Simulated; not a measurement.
# EuCoGe3: which magnetic order is lowest

A self-consistent run ends on one state, which hangs on the start. Several orders of EuCoGe3 are therefore started and their energies compared.

Method: PBEsol with U = 6 eV on Eu f; plane-wave spin-polarised DFT, collinear, default PAW files, self-consistent single point.

## Step 1: The starting structure

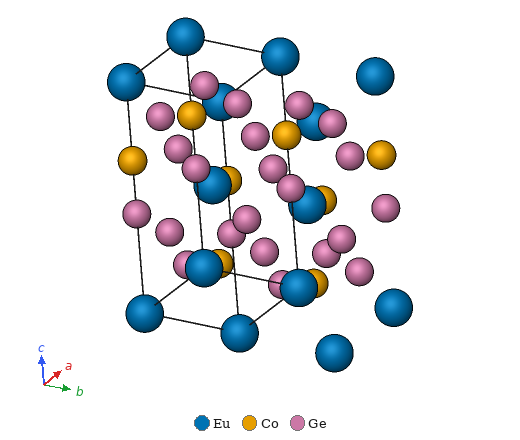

Start, viewed from a free direction; europium blue, cobalt orange, germanium pink. 1×2×1 cells are drawn. This picture shows the conventional cell, with its axes. Some periodic images of atoms are drawn too.

## Step 2: Start 1: ferro ++

The first start has every moment pointing the same way.

The input, input.yaml:

```yaml
crystal:
  lattice:
    - [-2.1443181821, 2.1443181821, 4.9292683347]
    - [2.1443181821, -2.1443181821, 4.9292683347]
    - [2.1443181821, 2.1443181821, -4.9292683347]
  atoms:
    - { symbol: Eu, position: [0.99712673, 0.99712673, 0.0], spin: 7.0 }
    - { symbol: Co, position: [0.65732027, 0.65732027, 0.0], spin: 2.0 }
    - { symbol: Ge, position: [0.42741127, 0.42741127, 0.0] }
    - { symbol: Ge, position: [0.75062285, 0.25062285, 0.5] }
    - { symbol: Ge, position: [0.25062285, 0.75062285, 0.5] }
magnetization:
  spin_polarized: true
kpoints:
  mp_grid: { grid: [14, 14, 14] }
hamiltonian:
  xc: pbesol
  hubbard:
    sites: [{ species: Eu, l: f, u_eff: 6.0 }]
    projectors: ortho-atomic
scf:
  occupations: { method: fermi_dirac, width: 0.1 }
  lower_state_search: "off"
checkpoint:
  write: ground.run
  compress: false
  write_wavefunctions: false
  write_every: 100000
```

Run with:

```console
dft run input.yaml --threads 4 --pin off --max-ram 8192MiB --backend cpu --events-out ev --progress --plain --runs-dir out
```

Numbers of over 12 decimals in the logs are rounded to 6 here.

Log:

```text
Engine: dft, aarch64-unknown-linux-gnu
Pseudopotentials: kind: paw
Pseudopotential: Eu, paw, valence charge 17, recommended cutoff 420 eV (normal), Eu.paw
Pseudopotential: Co, paw, valence charge 17, recommended cutoff 420 eV (normal), Co.paw
Pseudopotential: Ge, paw, valence charge 14, recommended cutoff 420 eV (normal), Ge.paw
Functional definition: PBEsol
  exchange = pbesol_x
  correlation = pbesol_c
Crystal: 5 atoms, lattice volume = 90.661 Å³
Basis set: ecut = 420 eV, 1753 PW (Γ)
Bands: 51, of which v1, the nominal top of the filled ones, is band 38 counted from 1 (37 counted from 0)
Symmetry: 8 space group operations
Space group: I4mm (ITA 107), of the structure as read, at distance tolerance 4.5e-5 Å
Magnetic group: BNS 107.227 (UNI 887), of the structure as read, at distance tolerance 4.5e-5 Å
k-points: 244 of 2744 (time reversal used)
Non-local potential: Eu, projectors of the file, l = 0: 3, l = 1: 2, l = 2: 2, l = 3: 3
Non-local potential: Co, projectors of the file, l = 0: 3, l = 1: 2, l = 2: 3, l = 3: 1
Non-local potential: Ge, projectors of the file, l = 0: 2, l = 1: 2, l = 2: 3, l = 3: 1
PAW form: soft (Blöchl's): semilocal exchange-correlation on the pseudo side does not see the compensation charge
PAW frozen core: Eu, regenerated for the run's functional, and the local potential with it (the file was generated under x = pbe(κ = 0.804, μ = 0.219515), c = pbe(β = 0.066725))
PAW frozen core: Co, regenerated for the run's functional, and the local potential with it (the file was generated under x = pbe(κ = 0.804, μ = 0.219515), c = pbe(β = 0.066725))
PAW frozen core: Ge, regenerated for the run's functional, and the local potential with it (the file was generated under x = pbe(κ = 0.804, μ = 0.219515), c = pbe(β = 0.066725))
PAW one-centre angular grid: Eu, 590 points (default); XC on 64 Gauss nodes
PAW one-centre angular grid: Co, 590 points (default); XC on 64 Gauss nodes
PAW one-centre angular grid: Ge, 590 points (default); XC on 64 Gauss nodes
Initial density: superposition of atomic densities (chi_scale 0.1, normalization cell)
Starting moments: Σ|m| = 9 μB on 2 of 5 sites
Initial wavefunctions: pseudopotential atomic-orbital guess
Functional: x = pbesol(κ = 0.804, μ = 0.123457), c = pbesol(β = 0.046)
SCF iter   1: F=—  HF=-26519.700345 eV  |F-HF|=—  |Δ(HF+E_count)|=         —  Δρ=2.13e-1 (↑2.13e-1 ↓2.10e-1)  dr2=2.01e1  dr2_m=3.32e1  M=7.557 μB ∫|m|=7.755 μB  β_m=0.30  ethr=3.10e-3  ⟨swp⟩=6.8  Hψ=86914  notcnv=0  defer=2
preconditioner: auto → Kerker (q_TF=auto, 2.649 Å⁻¹)  [metal: Δε(μ)=0.008 eV  Ē_g=18.250 eV  σ=0.100 eV  W_gap=0.02  n_scr=32 (ndim 8)  ℏωp=31.7 eV  f_vac=0.000  D(μ)=1.78/eV (n_scr^D=10)]
spin=Collinear: Kerker preconditioning applied to the charge; magnetization (m = ρ↑ − ρ↓) channel mixes plain (no charge-response kernel on spin).
SCF iter   2: F=—  HF=-26519.982129 eV  |F-HF|=—  |Δ(HF+E_count)|=   2.82e-1  Δρ=1.71e-1 (↑1.71e-1 ↓1.20e-1)  dr2=8.28e0  dr2_m=1.48e1  M=7.742 μB ∫|m|=8.088 μB  β_m=0.30  ethr=3.10e-3  ⟨swp⟩=3.1  Hψ=55466  notcnv=0  defer=2168
SCF iter   3: F=—  HF=-26520.132988 eV  |F-HF|=—  |Δ(HF+E_count)|=   1.51e-1  Δρ=1.04e-1 (↑1.04e-1 ↓9.99e-2)  dr2=4.02e0  dr2_m=8.12e0  M=7.403 μB ∫|m|=7.662 μB  β_m=0.30  ethr=3.10e-3  ⟨swp⟩=2.3  Hψ=51854  notcnv=0  defer=2124
SCF iter   4: F=—  HF=-26519.996505 eV  |F-HF|=—  |Δ(HF+E_count)|=   1.36e-1  Δρ=6.34e-2 (↑6.21e-2 ↓6.34e-2)  dr2=7.76e-1  dr2_m=2.97e0  M=7.368 μB ∫|m|=7.656 μB  β_m=0.30  ethr=3.10e-3  ⟨swp⟩=3.5  Hψ=43822  notcnv=0  defer=2061
SCF iter   5: F=—  HF=-26520.361023 eV  |F-HF|=—  |Δ(HF+E_count)|=   3.65e-1  Δρ=6.45e-2 (↑6.45e-2 ↓6.00e-2)  dr2=1.77e0  dr2_m=2.82e0  M=7.324 μB ∫|m|=7.568 μB  β_m=0.30  ethr=1.02e-3  ⟨swp⟩=3.2  Hψ=53794  notcnv=0  defer=2128
SCF iter   6: F=—  HF=-26520.159388 eV  |F-HF|=—  |Δ(HF+E_count)|=   2.02e-1  Δρ=3.82e-2 (↑3.82e-2 ↓3.32e-2)  dr2=2.12e-1  dr2_m=1.01e0  M=7.286 μB ∫|m|=7.537 μB  β_m=0.30  ethr=1.02e-3  ⟨swp⟩=3.5  Hψ=46459  notcnv=0  defer=2144
SCF iter   7: F=—  HF=-26520.201068 eV  |F-HF|=—  |Δ(HF+E_count)|=   4.17e-2  Δρ=3.03e-2 (↑2.38e-2 ↓3.03e-2)  dr2=7.35e-2  dr2_m=5.98e-1  M=7.200 μB ∫|m|=7.432 μB  β_m=0.30  ethr=2.79e-4  ⟨swp⟩=2.4  Hψ=31617  notcnv=0  defer=1936
SCF iter   8: F=—  HF=-26520.223094 eV  |F-HF|=—  |Δ(HF+E_count)|=   2.20e-2  Δρ=2.17e-2 (↑1.86e-2 ↓2.17e-2)  dr2=1.15e-2  dr2_m=3.36e-1  M=7.161 μB ∫|m|=7.383 μB  β_m=0.30  ethr=9.67e-5  ⟨swp⟩=2.2  Hψ=37093  notcnv=0  defer=1936
SCF iter   9: F=—  HF=-26520.240608 eV  |F-HF|=—  |Δ(HF+E_count)|=   1.75e-2  Δρ=1.77e-2 (↑1.50e-2 ↓1.77e-2)  dr2=1.66e-2  dr2_m=2.19e-1  M=7.135 μB ∫|m|=7.344 μB  β_m=0.30  ethr=1.51e-5  ⟨swp⟩=2.0  Hψ=35000  notcnv=0  defer=1936
Mixer restart at iter 9: flushing history
spin-set hold released at iteration 9 (site moments contracting): the magnetisation degrees of freedom join the quasi-Newton model from the next iteration; the mixer history was flushed
[...]
SCF iter  11: F=—  HF=-26520.379209 eV  |F-HF|=—  |Δ(HF+E_count)|=   1.27e-1  Δρ=3.12e-2 (↑1.82e-2 ↓3.12e-2)  dr2=1.72e0  dr2_m=3.59e-2  M=7.007 μB ∫|m|=7.163 μB  β_m=0.32  ethr=5.08e-6  ⟨swp⟩=3.7  Hψ=58523  notcnv=0  defer=1944  recentre
SCF iter  12: F=—  HF=-26520.270151 eV  |F-HF|=—  |Δ(HF+E_count)|=   1.09e-1  Δρ=6.98e-3 (↑6.98e-3 ↓4.72e-3)  dr2=3.05e-3  dr2_m=2.84e-2  M=7.033 μB ∫|m|=7.194 μB  β_m=0.70  ethr=5.08e-6  ⟨swp⟩=3.1  Hψ=59500  notcnv=0  defer=1933
SCF iter  13: F=—  HF=-26520.280779 eV  |F-HF|=—  |Δ(HF+E_count)|=   1.06e-2  Δρ=4.05e-3 (↑4.05e-3 ↓1.72e-3)  dr2=1.24e-2  dr2_m=4.64e-3  M=6.914 μB ∫|m|=7.167 μB  β_m=0.56  ethr=4.01e-6  ⟨swp⟩=2.6  Hψ=48632  notcnv=0  defer=1920
SCF iter  14: F=—  HF=-26520.278209 eV  |F-HF|=—  |Δ(HF+E_count)|=   2.57e-3  Δρ=1.68e-3 (↑1.68e-3 ↓6.20e-4)  dr2=1.42e-3  dr2_m=9.51e-4  M=6.943 μB ∫|m|=7.167 μB  β_m=0.45  ethr=4.01e-6  ⟨swp⟩=2.3  Hψ=43484  notcnv=0  defer=1920
SCF iter  15: F=—  HF=-26520.277633 eV  |F-HF|=—  |Δ(HF+E_count)|=   5.77e-4  Δρ=4.03e-4 (↑4.03e-4 ↓1.51e-4)  dr2=1.08e-4  dr2_m=5.58e-5  M=6.935 μB ∫|m|=7.170 μB  β_m=0.62  ethr=1.87e-6  ⟨swp⟩=2.0  Hψ=37074  notcnv=0  defer=1911
SCF iter  16: F=—  HF=-26520.277604 eV  |F-HF|=—  |Δ(HF+E_count)|=   2.92e-5  Δρ=1.70e-4 (↑1.43e-4 ↓1.70e-4)  dr2=5.74e-5  dr2_m=6.19e-7  M=6.934 μB ∫|m|=7.171 μB  β_m=0.81  ethr=1.42e-7  ⟨swp⟩=2.0  Hψ=36414  notcnv=0  defer=1911
SCF iter  17: F=—  HF=-26520.277612 eV  |F-HF|=—  |Δ(HF+E_count)|=   8.12e-6  Δρ=1.35e-4 (↑1.13e-4 ↓1.35e-4)  dr2=4.33e-5  dr2_m=1.40e-7  M=6.934 μB ∫|m|=7.171 μB  β_m=0.75  ethr=7.55e-8  ⟨swp⟩=1.0  Hψ=23896  notcnv=0  defer=1911
SCF iter  18: F=—  HF=-26520.277609 eV  |F-HF|=—  |Δ(HF+E_count)|=   2.70e-6  Δρ=1.86e-5 (↑1.86e-5 ↓2.65e-6)  dr2=3.30e-7  dr2_m=8.24e-8  M=6.934 μB ∫|m|=7.172 μB  β_m=0.88  ethr=5.70e-8  ⟨swp⟩=1.3  Hψ=23316  notcnv=0  defer=1911
SCF iter  19: F=—  HF=-26520.277609 eV  |F-HF|=—  |Δ(HF+E_count)|=   5.59e-8  Δρ=1.43e-5 (↑1.43e-5 ↓1.05e-5)  dr2=4.82e-7  dr2_m=3.41e-9  M=6.934 μB ∫|m|=7.172 μB  β_m=0.88  ethr=4.34e-10  ⟨swp⟩=2.0  Hψ=41230  notcnv=0  defer=1911
SCF iter  20: F=-26520.277609 eV  HF=-26520.277609 eV  |F-HF|=6.69e-10  |Δ(HF+E_count)|=   2.49e-8  Δρ=6.95e-7 (↑6.95e-7 ↓4.39e-7)  dr2=1.30e-9  dr2_m=6.44e-11  M=6.934 μB ∫|m|=7.172 μB  ethr=1.32e-10  ⟨swp⟩=10.4  Hψ=91416  notcnv=0
SCF 1 converged in 20 iterations: F = -26520.277609 eV  dr2 = 1.30e-9
  greatest PAW one-centre occupation: 1.001 electrons in one spin orbital (limit 2), on the Co atom at site 1 (counted from 0), in its partial waves of l = 1
SCF converged after 20 iterations
Magnetization: 6.9336 μB (41.4668 up, 34.5332 down)
Absolute magnetization: 7.1709 μB (∫|ρ↑−ρ↓|, with the PAW one-centre terms)
Spin contamination: 0.1407 ħ² per cell (⟨S²⟩ above its minimum at these occupations)
Per-site moments (μB) at R_I (Å): [(6.853351, 1.282641), (-0.067798, 0.934959), (-0.00531163, 0.934959), (-0.00903091, 0.962477), (-0.00903091, 0.962477)]
Free energy (F): -26520.277609 eV
Harris-Foulkes:  -26520.277609 eV  (|F-HF|=6.69e-10)
Internal energy: -26520.209254 eV  (E = F + TS)
E sigma→0 (E₀):  -26520.243431 eV
Entropy (-TS):   -0.068356 eV (-13.671 meV/atom)
Fermi energy:    13.111890 eV
--- Per-component energies (eV) ---
  E_band       = -545.754794
  E_kinetic    = 1147.547197
  E_local      = -11786.658716  (includes V_loc(G=0)·N_el)
  E_nonlocal   = 2194.576640
  E_hartree    = 5088.332036
  E_xc         = -562.244399
  E_vxc        = -605.889020  (∫ρ·V_xc dr)
  E_hubbard    = 0.326201  (on-site DFT+U / exact-exchange correction)
  E_vhub       = -20.095738  (the Hubbard potential's part of the band-sum identity)
  E_paw        = -13708.349318  (= ΣΔE_a)
  E_vpaw       = -1651.899540  (= ΣTr[D̂ρ^β])
  E_aug_tail   = 0.001152  (compensation charges beyond the density's cutoff)
  E_ewald      = -8897.269106
  E_core_change = 3.529059  (= ΣΔE_core)
  E_smearing   = -0.068356  (= −TS)
  E_closure    = 0.000000  (closes the sum)
  Σ components = -26520.277609   (vs F -26520.277609, Δ=0.00e0)
Occupation matrices written to <dir>
```

Elapsed: 2.6 min, on 4 threads of Arm Neoverse V1, shared host; peak memory 1.9 GiB; 10 min of CPU time.

Site moment by atom:

```csv
atom,site moment (μB)
Eu1,6.85
Co2,-0.07
Ge3,-0.01
Ge4,-0.01
Ge5,-0.01
```

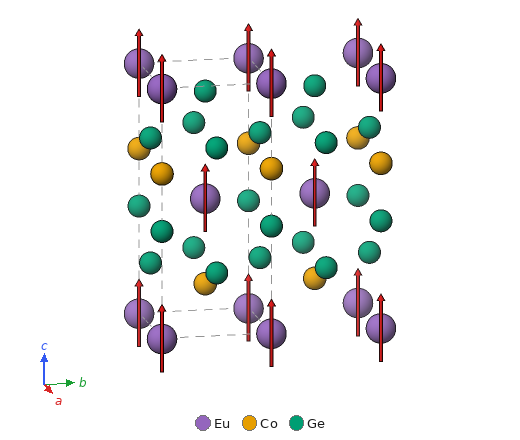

Site moment as arrows, the longest 6.85 μB. Up and down stand for the sign. Arrows give size and sign along the axis of quantisation, drawn up and down the page. 1×2×1 conventional cells are drawn. Some periodic images of atoms are drawn too.

The run ends ferromagnetic, with moments up to 6.85 μB; some typed moments fell under 0.15 μB.

## Step 3: Run 2 (ferri +−)

Opposed moments come next; the k mesh has the same density, so that energies compare.

Edit input.yaml of step 2 so:

```diff
@@ -7,3 +7,3 @@
     - { symbol: Eu, position: [0.99712673, 0.99712673, 0.0], spin: 7.0 }
-    - { symbol: Co, position: [0.65732027, 0.65732027, 0.0], spin: 2.0 }
+    - { symbol: Co, position: [0.65732027, 0.65732027, 0.0], spin: -2.0 }
     - { symbol: Ge, position: [0.42741127, 0.42741127, 0.0] }
@@ -28 +28,6 @@
   write_every: 100000
+output:
+  write_density: true
+  write_potential: true
+  elf: true
+  volumetric_format: npy
```

Log:

```text
[...]
Crystal: 5 atoms, lattice volume = 90.661 Å³
Basis set: ecut = 420 eV, 1753 PW (Γ)
Bands: 51, of which v1, the nominal top of the filled ones, is band 38 counted from 1 (37 counted from 0)
Symmetry: 8 space group operations
[...]
k-points: 244 of 2744 (time reversal used)
[...]
Starting moments: Σ|m| = 9 μB on 2 of 5 sites
[...]
SCF iter   1: F=—  HF=-26519.838431 eV  |F-HF|=—  |Δ(HF+E_count)|=         —  Δρ=2.47e-1 (↑2.47e-1 ↓1.63e-1)  dr2=1.94e1  dr2_m=3.27e1  M=6.947 μB ∫|m|=7.953 μB  β_m=0.30  ethr=3.10e-3  ⟨swp⟩=6.4  Hψ=86899  notcnv=0  defer=60
[...]
SCF iter  20: F=-26520.277609 eV  HF=-26520.277609 eV  |F-HF|=7.13e-10  |Δ(HF+E_count)|=   1.46e-8  Δρ=7.35e-7 (↑7.35e-7 ↓3.51e-7)  dr2=1.10e-9  dr2_m=7.76e-11  M=6.934 μB ∫|m|=7.172 μB  ethr=1.32e-10  ⟨swp⟩=10.2  Hψ=92333  notcnv=0
SCF 1 converged in 20 iterations: F = -26520.277609 eV  dr2 = 1.10e-9
[...]
SCF converged after 20 iterations
Magnetization: 6.9336 μB (41.4668 up, 34.5332 down)
Absolute magnetization: 7.1709 μB (∫|ρ↑−ρ↓|, with the PAW one-centre terms)
[...]
Per-site moments (μB) at R_I (Å): [(6.853353, 1.282641), (-0.067798, 0.934959), (-0.00531118, 0.934959), (-0.00903132, 0.962477), (-0.00903132, 0.962477)]
Free energy (F): -26520.277609 eV
[...]
Internal energy: -26520.209254 eV  (E = F + TS)
E sigma→0 (E₀):  -26520.243431 eV
Entropy (-TS):   -0.068356 eV (-13.671 meV/atom)
Fermi energy:    13.111891 eV
[...]
--- Band table (eV; the first three rows and the last of 488) ---
  k-point 0 ↑: bands = [... 34 lower, 11.5926, 11.5926, 11.7640, 11.8996, 11.9801, 12.4022, 12.4022, 13.9294, ... 9 higher]
  k-point 1 ↑: bands = [... 34 lower, 11.5912, 11.5951, 11.7949, 11.8359, 11.9510, 12.4048, 12.4879, 13.3485, ... 9 higher]
  k-point 2 ↑: bands = [... 34 lower, 11.5865, 11.5878, 11.7200, 11.9041, 11.9214, 12.3586, 12.4112, 12.6939, ... 9 higher]
  k-point 243 ↓: bands = [... 34 lower, 15.0560, 15.1590, 15.1590, 15.7986, 16.1423, 16.9046, 16.9079, 16.9079, ... 9 higher]
Occupation matrices written to <dir>
```

Run time: 2.8 min. Hardware: 4 threads; peak memory 1.9 GiB.

Site moment by atom:

```csv
atom,site moment (μB)
Eu1,6.85
Co2,-0.07
Ge3,-0.01
Ge4,-0.01
Ge5,-0.01
```

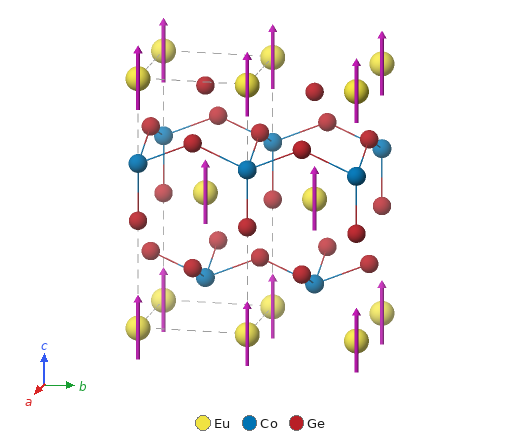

Site moment as arrows, the longest 6.85 μB. Up and down stand for the sign. Arrows give size and sign along the axis of quantisation, drawn up and down the page. 1×2×1 conventional cells are drawn. Some periodic images of atoms are drawn too.

The run ends ferromagnetic, with moments up to 6.85 μB; some typed moments fell under 0.15 μB.

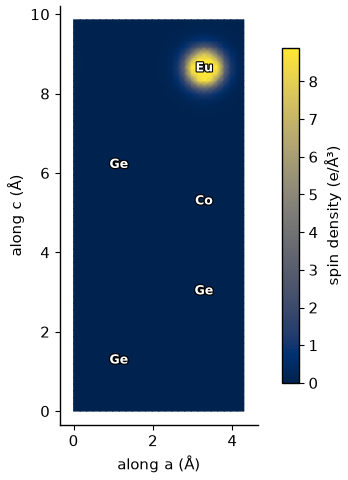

Spin density in the ac plane of the conventional cell at fractional y = 0.000, with atoms of Eu and Co and Ge within 0.2 Å of it. The map starts off the cell's origin, so that atoms lie inside it.

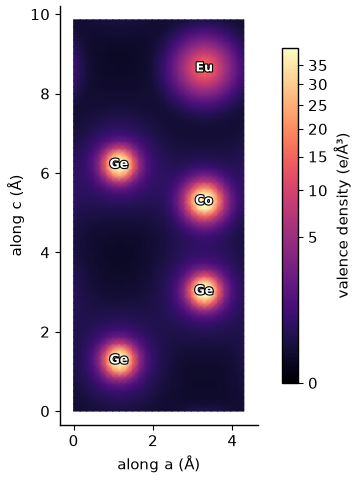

Valence density in the ac plane of the conventional cell at fractional y = 0.000, with atoms of Eu and Co and Ge within 0.2 Å of it. It is the smooth field of the valence electrons, not physical close to the nuclei. The map starts off the cell's origin, so that atoms lie inside it. The colour scale is stretched toward low values.

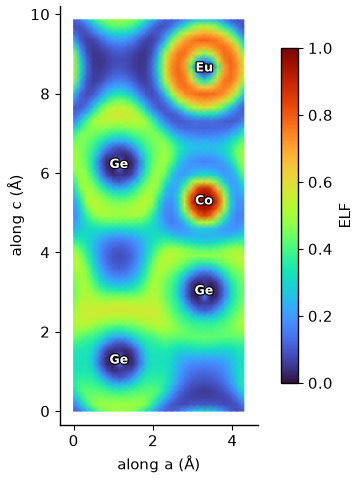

ELF in the ac plane of the conventional cell at fractional y = 0.000, with atoms of Eu and Co and Ge within 0.2 Å of it. It is the smooth field of the valence electrons, not physical close to the nuclei. The map starts off the cell's origin, so that atoms lie inside it.

## Step 4: Run 3 (antiferro q=(0,1/2,0) +−−+)

Wavevectors q are in fractions of the reciprocal vectors of the first cell as typed.

This order needs a doubled cell of 10 atoms.

input.yaml, the sections that differ from step 3:

```yaml
crystal:
  lattice:
    - [-2.1443181821, 2.1443181821, 4.9292683347]
    - [4.2886363642, -4.2886363642, 9.8585366694]
    - [2.1443181821, 2.1443181821, -4.9292683347]
  atoms:
    - { symbol: Eu, position: [0.99712673, 0.498563365, 0.0], spin: 7.0 }
    - { symbol: Eu, position: [0.99712673, 0.998563365, 0.0], spin: -7.0 }
    - { symbol: Co, position: [0.65732027, 0.328660135, 0.0], spin: -2.0 }
    - { symbol: Co, position: [0.65732027, 0.828660135, 0.0], spin: 2.0 }
    - { symbol: Ge, position: [0.42741127, 0.213705635, 0.0] }
    - { symbol: Ge, position: [0.42741127, 0.713705635, 0.0] }
    - { symbol: Ge, position: [0.75062285, 0.125311425, 0.5] }
    - { symbol: Ge, position: [0.75062285, 0.625311425, 0.5] }
    - { symbol: Ge, position: [0.25062285, 0.375311425, 0.5] }
    - { symbol: Ge, position: [0.25062285, 0.875311425, 0.5] }
kpoints:
  mp_grid: { grid: [14, 7, 14] }
# magnetization, hamiltonian, scf, checkpoint: as in step 3
# output: removed
```

Log:

```text
Engine: dft, aarch64-unknown-linux-gnu
Pseudopotentials: kind: paw
Pseudopotential: Eu, paw, valence charge 17, recommended cutoff 420 eV (normal), Eu.paw
Pseudopotential: Co, paw, valence charge 17, recommended cutoff 420 eV (normal), Co.paw
Pseudopotential: Ge, paw, valence charge 14, recommended cutoff 420 eV (normal), Ge.paw
Functional definition: PBEsol
  exchange = pbesol_x
  correlation = pbesol_c
Crystal: 10 atoms, lattice volume = 181.322 Å³
Basis set: ecut = 420 eV, 3533 PW (Γ)
[...]
SCF iter  10: F=—  HF=-53040.509582 eV  |F-HF|=—  |Δ(HF+E_count)|=   2.20e-2  Δρ=1.26e-2 (↑1.26e-2 ↓1.26e-2)  dr2=4.39e-3  dr2_m=2.63e-1  M=0.000 μB ∫|m|=14.842 μB  β_m=0.65  ethr=1.28e-5  ⟨swp⟩=4.0  Hψ=74343  notcnv=0  defer=447
SCF iter  11: F=—  HF=-53040.780130 eV  |F-HF|=—  |Δ(HF+E_count)|=   2.71e-1  Δρ=2.62e-2 (↑2.62e-2 ↓2.62e-2)  dr2=3.62e0  dr2_m=7.13e-2  M=0.000 μB ∫|m|=14.453 μB  β_m=0.32  ethr=2.89e-6  ⟨swp⟩=5.5  Hψ=119361  notcnv=0  defer=79  recentre
SCF iter  12: F=—  HF=-53040.548102 eV  |F-HF|=—  |Δ(HF+E_count)|=   2.32e-1  Δρ=5.59e-3 (↑5.59e-3 ↓5.59e-3)  dr2=6.42e-3  dr2_m=4.95e-2  M=0.000 μB ∫|m|=14.563 μB  β_m=0.72  ethr=2.89e-6  ⟨swp⟩=5.1  Hψ=113307  notcnv=0  defer=1
```

Elapsed: 8.3 min, on 4 threads; peak memory 7.2 GiB.

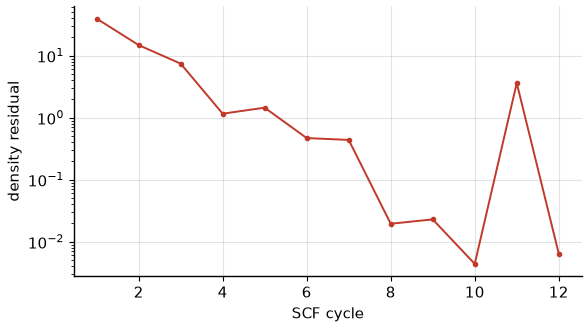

Residual by cycle in this run.

The run was cut off at its time limit.

After 12 cycles the residual stands at 0.0064.

(Part 1 of 2 ends here.)

[Logs and program files are shortened in this print: banners, set-up blocks, solver, clock and traceback lines can be left out without a mark of their own.]

[Logs are printed without paths, hosts, clocks, repeated set-up lines and the standing remarks that a program may print on its own settings, such as how far it seeks lower states.]

[Hosts, paths, dates, database ids (printed as entryN), source tags and the programs' standing remarks are cut or masked in the printed files.]

[Where a cell is said to come from a database of computed structures, the database is the Materials Project.]
